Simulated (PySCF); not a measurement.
**C3H3FO: NMR shifts, electronic excitations and K edges in gas and solvents**

Aim: compute the NMR shifts, electronic excitations and K edges of C3H3FO (`C=CC(=O)F`), and see what a dielectric continuum does where one was used.

Computed with PySCF 2.14.0, with density-fitted response routines of our own, on a single molecule, in the gas phase or a continuum. Atoms are numbered from 0 throughout.

**The experiment to reproduce.**

Pretsch, Buehlmann, Badertscher, Structure Determination of Organic Compounds, 4th ed. (2009) reports, for a solution: 1H shift of H7 against TMS 6.14 ppm; 1H shift of H6 against TMS 6.25 ppm; 1H shift of H5 against TMS 6.6 ppm.

E. Pretsch, P. Bühlmann, M. Badertscher, Structure Determination of Organic Compounds, 4th ed., Springer 2009 reports, for a solution: 19F shift of F4 against CFCl3 24 ppm.

The results are compared with them further down.

### 1 The molecule as given

8 atoms, charge 0, multiplicity 1; geometry from: GFN2-xTB. The atoms were then displaced at random by about 0.01 Å, so the start is not that level's minimum.

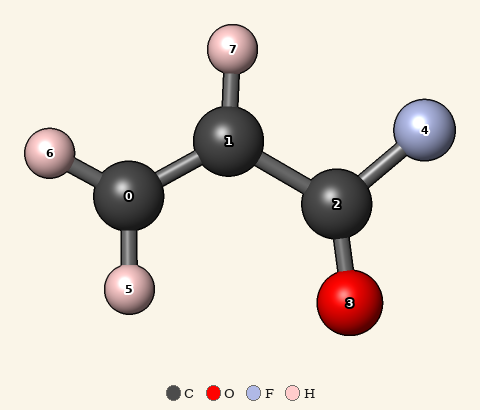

As it starts; carbon dark grey, oxygen red, fluorine light blue, hydrogen pink, atoms numbered.

### 2 Optimising the geometry at PBE0-D3(BJ)/def2-SVP

Job settings and geometry (Å):

```
{"job": {"xc": "PBE0", "basis": "def2-SVP", "d3": "d3bj", "grid": 1, "shake": 0.01, "kind": "geom"}, "charge": 0, "multiplicity": 1}
C      1.242580     0.134080    -0.239720
C      0.123060    -0.067080     0.474230
C     -1.207970    -0.092750    -0.167780
O     -1.455450     0.066470    -1.296420
F     -2.170230    -0.345120     0.751260
H      1.147020     0.326620    -1.309920
H      2.212870     0.183960     0.198060
H      0.163250    -0.225330     1.537820
```

On the command line:

```sh
OMP_NUM_THREADS=1 python probes_run.py task.json out
```

One launch serves the whole session: the jobs run in the order shown.

Output:

```text
step   0  E = -290.64597224  max force = 0.037994
step   1  E = -290.64629440  max force = 0.020064
step   2  E = -290.64723421  max force = 0.004996
step   3  E = -290.64740623  max force = 0.006332
step   4  E = -290.64776330  max force = 0.002572
step   5  E = -290.64783053  max force = 0.001912
step   6  E = -290.64787800  max force = 0.001519
step   7  E = -290.64794600  max force = 0.001568
step   8  E = -290.64796115  max force = 0.000386
step   9  E = -290.64796269  max force = 0.000370
optimisation converged
```

It took 19 s on 1 thread of Arm Neoverse V2, shared host; peak memory 0.35 GiB.

Along the way:

```
step  energy from step 0 (eV)  largest force component (eV/Å)
   0                   0.0000                          1.9537
   1                  -0.0088                          1.0317
   2                  -0.0343                          0.2569
   3                  -0.0390                          0.3256
   4                  -0.0487                          0.1323
   5                  -0.0506                          0.0983
   6                  -0.0519                          0.0781
   7                  -0.0537                          0.0806
   8                  -0.0541                          0.0198
   9                  -0.0542                          0.0190
```

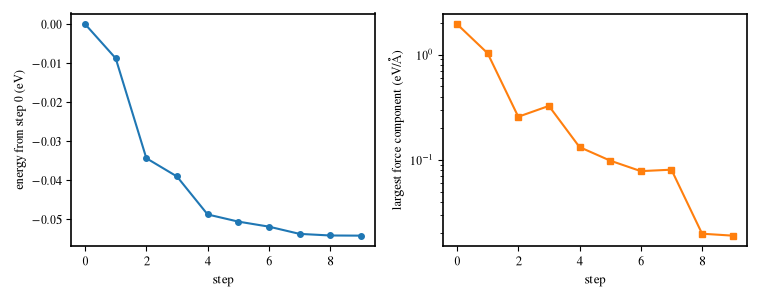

Energy and largest force along the relaxation.

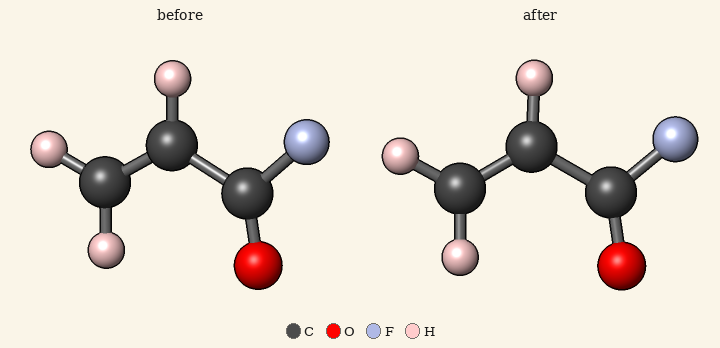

Before and after, at one scale.

Close pairs (by a distance rule), those that changed most:

```
 bond  before (Å)  after (Å)  change (Å)
C0–H6       1.066      1.092      +0.027
C2–O3       1.166      1.186      +0.020
C1–H7       1.076      1.093      +0.016
C2–F4       1.354      1.340      -0.014
C0–C1       1.343      1.335      -0.008
C0–H5       1.092      1.094      +0.002
C1–C2       1.478      1.476      -0.002
```

The final coordinates are the input of the step that follows.

```
                         at the end point                 value
  point group (found at 0.08 Å tolerance)                    Cs
rotational constants (GHz, main isotopes)  11.000, 4.228, 3.054
                        dipole moment (D)                  3.11
```

### 3 Shielding tensors: PBE0/pcSseg-1 in chloroform

Job settings and geometry (Å):

```
{"job": {"kind": "nmr", "xc": "PBE0", "basis": "pcSseg-1", "solvent": "chloroform", "pop": true}, "charge": 0, "multiplicity": 1}
C      0.987202     0.771862    -0.077240
C      0.141016    -0.101275     0.473277
C     -0.989782    -0.634762    -0.310300
O     -1.277905    -0.395357    -1.435747
F     -1.725223    -1.482052     0.422346
H      0.844965     1.094181    -1.112969
H      1.832121     1.179366     0.482751
H      0.244392    -0.450843     1.503173
```

Method: GIAO PBE0/pcSseg-1 NMR shielding, non-relativistic, IEF-PCM chloroform.

Output:

```text
coarse grid: 7296 points
cycle   1  E = -290.6639585105  dE =  7.554e-01  |g| = 8.497e-01  |ddm| = 2.495e+00
cycle   2  E = -290.3468367619  dE =  3.171e-01  |g| = 1.574e+00  |ddm| = 1.406e+00
cycle   3  E = -290.7884398440  dE = -4.416e-01  |g| = 1.977e-01  |ddm| = 1.012e+00
cycle   4  E = -290.7946981402  dE = -6.258e-03  |g| = 6.164e-02  |ddm| = 1.466e-01
cycle   5  E = -290.7952062436  dE = -5.081e-04  |g| = 1.545e-02  |ddm| = 3.632e-02
cycle   6  E = -290.7952585894  dE = -5.235e-05  |g| = 3.911e-03  |ddm| = 1.224e-02
cycle   7  E = -290.7952612251  dE = -2.636e-06  |g| = 1.446e-03  |ddm| = 2.805e-03
final grid: 72552 points
cycle   8  E = -290.8414400015  dE = -8.786e-06  |g| = 1.015e-02  |ddm| = 1.684e-02
cycle   9  E = -290.8413957388  dE =  4.426e-05  |g| = 1.867e-02  |ddm| = 1.681e-02
cycle  10  E = -290.8414591747  dE = -6.344e-05  |g| = 1.420e-03  |ddm| = 1.109e-02
cycle  11  E = -290.8414595689  dE = -3.942e-07  |g| = 2.183e-04  |ddm| = 9.658e-04
cycle  12  E = -290.8414595740  dE = -5.156e-09  |g| = 9.628e-05  |ddm| = 1.776e-04
cycle  13  E = -290.8414595755  dE = -1.509e-09  |g| = 1.771e-05  |ddm| = 5.819e-05
cycle  14  E = -290.8414595756  dE = -6.492e-11  |g| = 6.007e-06  |ddm| = 1.761e-05
converged SCF energy = -290.8414595756

GIAO shielding tensors (ppm)
atom      isotropic    diamagn.    paramagn.     s11        s22        s33       span
  0 C       30.759     255.108    -224.349   -101.472     22.627    171.122    272.595
  1 C       53.418     257.399    -203.980    -57.521     74.895    142.882    200.403
  2 C       19.354     249.884    -230.531    -89.257     47.515     99.803    189.060
  3 O      -67.478     402.736    -470.214   -315.969   -170.678    284.213    600.182
  4 F      142.100     476.004    -333.904    -67.666    211.029    282.935    350.601
  5 H       23.889      30.049      -6.160     20.092     23.793     27.782      7.690
  6 H       24.379      28.660      -4.281     21.319     24.398     27.419      6.100
  7 H       24.979      30.432      -5.454     23.092     23.802     28.042      4.950
```

Run time: 5.2 s. Hardware: 1 thread of Arm Neoverse V2, shared host; peak memory 0.48 GiB.

The references, computed at this level on geometries of the same kind, shield at (ppm): 1H TMS 31.25, 13C TMS 185.2, 19F CFCl3 179.6, 17O H2O 341.0. Their shielding less the atom's gives the shift. The references are single molecules in the same continuum, so shifts against H2O, NH3, PH3, H3PO4 or CFCl3 are not on the usual liquid scales and can be off by tens of ppm.

```
atoms                                environment  σ (ppm)  δ (ppm)  measured
   C2                            carbonyl carbon     19.4    165.8         –
   C0                 β carbon of a C=C–C=O unit     30.8    154.4         –
   C1                 α carbon of a C=C–C=O unit     53.4    131.7         –
   H5   hydrogen on a β carbon of a C=C–C=O unit    23.89     7.36  6.60 [a]
   H6   hydrogen on a β carbon of a C=C–C=O unit    24.38     6.87  6.25 [a]
   H7  hydrogen on an α carbon of a C=C–C=O unit    24.98     6.27  6.14 [a]
   O3                            carbonyl oxygen    -67.5    408.4         –
   F4                       fluorine bonded to C    142.1     37.5  24.0 [b]
```

Measured values: [a] solution, not stated per compound (mostly CDCl3 or CCl4); Pretsch, Buehlmann, Badertscher, Structure Determination of Organic Compounds, 4th ed. (2009), against TMS; [b] solution; E. Pretsch, P. Bühlmann, M. Badertscher, Structure Determination of Organic Compounds, 4th ed., Springer 2009, against CFCl3.

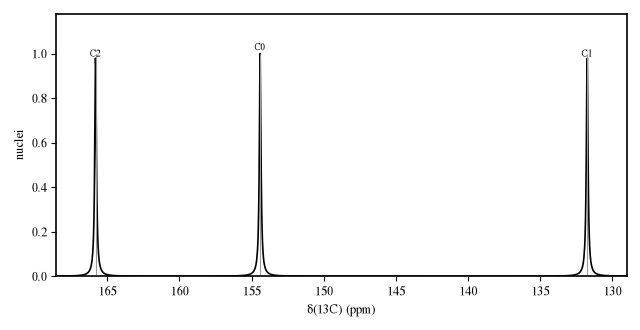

13C lines at the computed shifts, without couplings. Lines are broadened to a width of 0.14 ppm (Lorentzian).

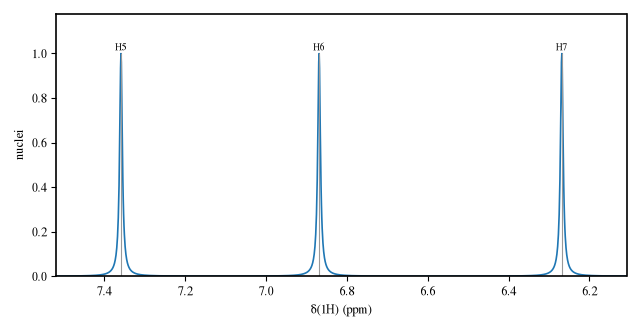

1H lines at the computed shifts, without couplings. Lines are broadened to a width of 0.01 ppm (Lorentzian).

The run also stored atomic charges by several schemes (e):

```
atoms  Mulliken    IAO  Hirshfeld  ESP fit
   C0     -0.09  -0.22      -0.03    -0.26
   C1     -0.32  -0.23      -0.06    -0.33
   C2      0.59   0.61       0.23     0.79
   O3     -0.38  -0.43      -0.25    -0.51
   F4     -0.27  -0.28      -0.09    -0.27
```

IAO charges:

```
atom  value (e)
  C0      -0.22
  C1      -0.23
  C2       0.61
  O3      -0.43
  F4      -0.28
  H5       0.18
  H6       0.18
  H7       0.18
```

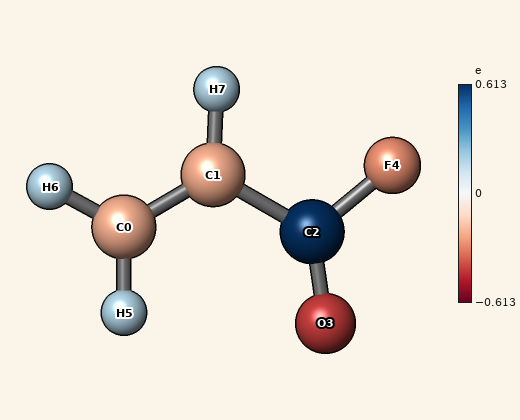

IAO charges, as colours on the atoms.

Mayer bond orders: C0–C1 1.89, C1–C2 1.03, C2–O3 2.05, C2–F4 0.97.

### 4 Shielding tensors: PBE0/pcSseg-1 in methanol

Same as in step 3 but for these lines:

```diff
@@ -1,2 +1,2 @@
-{"job": {"kind": "nmr", "xc": "PBE0", "basis": "pcSseg-1", "solvent": "chloroform", "pop": true}, "charge": 0, "multiplicity": 1}
+{"job": {"kind": "nmr", "xc": "PBE0", "basis": "pcSseg-1", "solvent": "methanol", "pop": false}, "charge": 0, "multiplicity": 1}
 C      0.987202     0.771862    -0.077240
```

Level: GIAO PBE0/pcSseg-1 NMR shielding, non-relativistic, IEF-PCM methanol.

Output:

```text
coarse grid: 7296 points
cycle   1  E = -290.6681327913  dE =  7.513e-01  |g| = 8.444e-01  |ddm| = 2.495e+00
cycle   2  E = -290.3738261240  dE =  2.943e-01  |g| = 1.533e+00  |ddm| = 1.362e+00
cycle   3  E = -290.7910993156  dE = -4.173e-01  |g| = 1.856e-01  |ddm| = 9.693e-01
cycle   4  E = -290.7965886296  dE = -5.489e-03  |g| = 5.890e-02  |ddm| = 1.368e-01
cycle   5  E = -290.7970532444  dE = -4.646e-04  |g| = 1.470e-02  |ddm| = 3.470e-02
cycle   6  E = -290.7971002533  dE = -4.701e-05  |g| = 3.648e-03  |ddm| = 1.150e-02
cycle   7  E = -290.7971025811  dE = -2.328e-06  |g| = 1.341e-03  |ddm| = 2.638e-03
final grid: 72552 points
cycle   8  E = -290.8432778879  dE = -9.498e-06  |g| = 9.942e-03  |ddm| = 1.678e-02
cycle   9  E = -290.8432379664  dE =  3.992e-05  |g| = 1.795e-02  |ddm| = 1.623e-02
cycle  10  E = -290.8432963255  dE = -5.836e-05  |g| = 1.355e-03  |ddm| = 1.058e-02
cycle  11  E = -290.8432966861  dE = -3.606e-07  |g| = 2.127e-04  |ddm| = 9.204e-04
cycle  12  E = -290.8432966910  dE = -4.894e-09  |g| = 9.392e-05  |ddm| = 1.739e-04
cycle  13  E = -290.8432966924  dE = -1.414e-09  |g| = 1.752e-05  |ddm| = 5.584e-05
cycle  14  E = -290.8432966924  dE = -6.287e-11  |g| = 5.431e-06  |ddm| = 1.663e-05
converged SCF energy = -290.8432966924

GIAO shielding tensors (ppm)
atom      isotropic    diamagn.    paramagn.     s11        s22        s33       span
  0 C       29.407     255.079    -225.672   -103.249     20.036    171.435    274.684
  1 C       53.651     257.430    -203.779    -56.909     74.974    142.888    199.798
  2 C       18.602     249.974    -231.372    -89.130     47.296     97.639    186.769
  3 O      -59.742     403.048    -462.790   -304.535   -159.318    284.627    589.162
  4 F      143.397     476.027    -332.630    -65.347    211.909    283.629    348.976
  5 H       23.835      30.030      -6.195     19.952     23.781     27.772      7.821
  6 H       24.240      28.517      -4.277     21.195     24.236     27.291      6.096
  7 H       24.903      30.335      -5.431     22.967     23.800     27.942      4.975
```

It took 4.3 s on 1 thread of Arm Neoverse V2, shared host; peak memory 0.48 GiB.

This run: δ C2 166.9, C0 156.1, C1 131.8, O3 402.7, H5 7.40, H6 7.00 ppm.

### 5 NMR shieldings: PBE0/pcSseg-1 in tetrahydrofuran

Same as in step 4 but for these lines:

```diff
@@ -1,2 +1,2 @@
-{"job": {"kind": "nmr", "xc": "PBE0", "basis": "pcSseg-1", "solvent": "methanol", "pop": false}, "charge": 0, "multiplicity": 1}
+{"job": {"kind": "nmr", "xc": "PBE0", "basis": "pcSseg-1", "solvent": "tetrahydrofuran", "pop": false}, "charge": 0, "multiplicity": 1}
 C      0.987202     0.771862    -0.077240
```

Level: GIAO PBE0/pcSseg-1 NMR shielding, non-relativistic, IEF-PCM tetrahydrofuran.

Output:

```text
coarse grid: 7296 points
cycle   1  E = -290.6656707118  dE =  7.537e-01  |g| = 8.475e-01  |ddm| = 2.495e+00
cycle   2  E = -290.3581104877  dE =  3.076e-01  |g| = 1.557e+00  |ddm| = 1.387e+00
cycle   3  E = -290.7895319589  dE = -4.314e-01  |g| = 1.927e-01  |ddm| = 9.942e-01
cycle   4  E = -290.7954632335  dE = -5.931e-03  |g| = 6.049e-02  |ddm| = 1.425e-01
cycle   5  E = -290.7959526341  dE = -4.894e-04  |g| = 1.514e-02  |ddm| = 3.563e-02
cycle   6  E = -290.7960027139  dE = -5.008e-05  |g| = 3.805e-03  |ddm| = 1.193e-02
cycle   7  E = -290.7960052225  dE = -2.509e-06  |g| = 1.404e-03  |ddm| = 2.735e-03
final grid: 72552 points
cycle   8  E = -290.8421825914  dE = -9.077e-06  |g| = 1.006e-02  |ddm| = 1.681e-02
cycle   9  E = -290.8421401376  dE =  4.245e-05  |g| = 1.837e-02  |ddm| = 1.657e-02
cycle  10  E = -290.8422014628  dE = -6.133e-05  |g| = 1.392e-03  |ddm| = 1.088e-02
cycle  11  E = -290.8422018422  dE = -3.794e-07  |g| = 2.158e-04  |ddm| = 9.461e-04
cycle  12  E = -290.8422018472  dE = -5.033e-09  |g| = 9.529e-05  |ddm| = 1.759e-04
cycle  13  E = -290.8422018487  dE = -1.469e-09  |g| = 1.762e-05  |ddm| = 5.716e-05
cycle  14  E = -290.8422018488  dE = -6.526e-11  |g| = 5.756e-06  |ddm| = 1.718e-05
converged SCF energy = -290.8422018488

GIAO shielding tensors (ppm)
atom      isotropic    diamagn.    paramagn.     s11        s22        s33       span
  0 C       30.204     255.095    -224.891   -102.204     21.565    171.251    273.455
  1 C       53.521     257.412    -203.891    -57.263     74.941    142.884    200.147
  2 C       19.052     249.921    -230.870    -89.206     47.425     98.936    188.142
  3 O      -64.351     402.862    -467.212   -311.349   -166.078    284.376    595.725
  4 F      142.639     476.015    -333.375    -66.706    211.397    283.228    349.934
  5 H       23.866      30.040      -6.174     20.034     23.787     27.777      7.743
  6 H       24.323      28.602      -4.280     21.268     24.333     27.367      6.099
  7 H       24.949      30.393      -5.444     23.042     23.802     28.002      4.960
```

Wall time 4.2 s (1 thread of Arm Neoverse V2, shared host); peak memory 0.48 GiB.

In short: δ C2 166.2, C0 155.1, C1 131.8, O3 406.1, H5 7.38, H6 6.92 ppm.

### 6 NMR shieldings: WP04/pcSseg-1 in chloroform

Same as in step 5 but for these lines:

```diff
@@ -1,2 +1,2 @@
-{"job": {"kind": "nmr", "xc": "PBE0", "basis": "pcSseg-1", "solvent": "tetrahydrofuran", "pop": false}, "charge": 0, "multiplicity": 1}
+{"job": {"kind": "nmr", "xc": "WP04", "basis": "pcSseg-1", "solvent": "chloroform", "pop": false}, "charge": 0, "multiplicity": 1}
 C      0.987202     0.771862    -0.077240
```

Level: GIAO WP04/pcSseg-1 NMR shielding, non-relativistic, IEF-PCM chloroform.

Output:

```text
coarse grid: 7296 points
cycle   1  E = -296.7836484850  dE =  7.568e-01  |g| = 1.220e+00  |ddm| = 2.574e+00
cycle   2  E = -296.0128645825  dE =  7.708e-01  |g| = 2.328e+00  |ddm| = 2.077e+00
cycle   3  E = -296.9948120669  dE = -9.819e-01  |g| = 4.348e-01  |ddm| = 1.642e+00
cycle   4  E = -297.0273949126  dE = -3.258e-02  |g| = 1.364e-01  |ddm| = 3.116e-01
cycle   5  E = -297.0297605367  dE = -2.366e-03  |g| = 4.181e-02  |ddm| = 8.399e-02
cycle   6  E = -297.0301277899  dE = -3.673e-04  |g| = 8.613e-03  |ddm| = 3.137e-02
cycle   7  E = -297.0301397884  dE = -1.200e-05  |g| = 3.976e-03  |ddm| = 6.922e-03
cycle   8  E = -297.0301431708  dE = -3.382e-06  |g| = 1.227e-03  |ddm| = 2.877e-03
final grid: 72552 points
cycle   9  E = -297.0956611784  dE = -2.429e-05  |g| = 8.798e-03  |ddm| = 1.987e-02
cycle  10  E = -297.0956204677  dE =  4.071e-05  |g| = 1.684e-02  |ddm| = 1.552e-02
cycle  11  E = -297.0956764883  dE = -5.602e-05  |g| = 2.322e-03  |ddm| = 1.066e-02
cycle  12  E = -297.0956774764  dE = -9.882e-07  |g| = 3.676e-04  |ddm| = 1.436e-03
cycle  13  E = -297.0956774952  dE = -1.874e-08  |g| = 1.474e-04  |ddm| = 3.057e-04
cycle  14  E = -297.0956774992  dE = -4.033e-09  |g| = 5.767e-05  |ddm| = 1.178e-04
cycle  15  E = -297.0956774999  dE = -7.224e-10  |g| = 1.429e-05  |ddm| = 4.151e-05
converged SCF energy = -297.0956774999

GIAO shielding tensors (ppm)
atom      isotropic    diamagn.    paramagn.     s11        s22        s33       span
  0 C       20.184     255.742    -235.558   -110.384     12.584    158.353    268.737
  1 C       42.998     257.329    -214.331    -64.971     63.519    130.447    195.419
  2 C        6.041     251.660    -245.619   -105.696     32.796     91.021    196.717
  3 O      -70.488     404.450    -474.938   -314.018   -169.876    272.430    586.448
  4 F      147.819     478.553    -330.734    -60.658    216.737    287.379    348.037
  5 H       24.479      30.634      -6.155     20.842     24.281     28.314      7.472
  6 H       24.952      28.919      -3.968     22.025     24.992     27.838      5.813
  7 H       25.542      30.883      -5.341     23.705     24.409     28.512      4.807
```

It took 4.4 s on 1 thread of Arm Neoverse V2, shared host; peak memory 0.48 GiB.

This run: δ C2 167.1, C0 152.9, C1 130.1, O3 395.4, H5 7.07, H6 6.60 ppm.

### 7 NMR shieldings: wB97X-D/pcSseg-1 in chloroform

Same as in step 6 but for these lines:

```diff
@@ -1,2 +1,2 @@
-{"job": {"kind": "nmr", "xc": "WP04", "basis": "pcSseg-1", "solvent": "chloroform", "pop": false}, "charge": 0, "multiplicity": 1}
+{"job": {"kind": "nmr", "xc": "wB97X-D", "basis": "pcSseg-1", "solvent": "chloroform", "pop": false}, "charge": 0, "multiplicity": 1}
 C      0.987202     0.771862    -0.077240
```

Method: GIAO wB97X-D/pcSseg-1 NMR shielding, non-relativistic, IEF-PCM chloroform.

Output:

```text
coarse grid: 7296 points
cycle   1  E = -290.8551787161  dE =  8.401e-01  |g| = 9.229e-01  |ddm| = 2.462e+00
cycle   2  E = -290.7335158038  dE =  1.217e-01  |g| = 1.296e+00  |ddm| = 1.191e+00
cycle   3  E = -291.0129705975  dE = -2.795e-01  |g| = 1.076e-01  |ddm| = 7.130e-01
cycle   4  E = -291.0144986155  dE = -1.528e-03  |g| = 5.538e-02  |ddm| = 8.282e-02
cycle   5  E = -291.0149620608  dE = -4.634e-04  |g| = 8.775e-03  |ddm| = 3.090e-02
cycle   6  E = -291.0149817827  dE = -1.972e-05  |g| = 3.611e-03  |ddm| = 9.886e-03
cycle   7  E = -291.0149854930  dE = -3.710e-06  |g| = 9.007e-04  |ddm| = 3.686e-03
final grid: 72552 points
cycle   8  E = -291.0615695158  dE = -1.026e-04  |g| = 5.432e-03  |ddm| = 2.785e-02
cycle   9  E = -291.0615693065  dE =  2.093e-07  |g| = 5.932e-03  |ddm| = 7.622e-03
cycle  10  E = -291.0615743613  dE = -5.055e-06  |g| = 8.439e-04  |ddm| = 3.067e-03
cycle  11  E = -291.0615744782  dE = -1.169e-07  |g| = 3.676e-04  |ddm| = 9.903e-04
cycle  12  E = -291.0615745035  dE = -2.530e-08  |g| = 1.039e-04  |ddm| = 2.953e-04
cycle  13  E = -291.0615745061  dE = -2.624e-09  |g| = 2.348e-05  |ddm| = 1.040e-04
cycle  14  E = -291.0615745065  dE = -3.295e-10  |g| = 7.181e-06  |ddm| = 5.258e-05
converged SCF energy = -291.0615745065

GIAO shielding tensors (ppm)
atom      isotropic    diamagn.    paramagn.     s11        s22        s33       span
  0 C       29.849     255.121    -225.272   -105.256     23.842    170.960    276.216
  1 C       53.297     257.768    -204.472    -59.923     77.478    142.335    202.257
  2 C       18.481     250.104    -231.623    -91.817     47.432     99.827    191.644
  3 O      -65.904     403.339    -469.243   -315.802   -167.003    285.092    600.894
  4 F      148.212     476.308    -328.096    -59.866    213.371    291.131    350.997
  5 H       23.991      30.166      -6.176     20.132     23.886     27.953      7.820
  6 H       24.461      28.768      -4.306     21.344     24.489     27.550      6.206
  7 H       25.133      30.532      -5.399     23.247     23.923     28.228      4.981
```

It took 5.2 s on 1 thread of Arm Neoverse V2, shared host; peak memory 0.49 GiB.

This run: δ C2 166.8, C0 155.4, C1 132.0, O3 405.5, H5 7.37, H6 6.90 ppm.

[end of part 1 of 2]
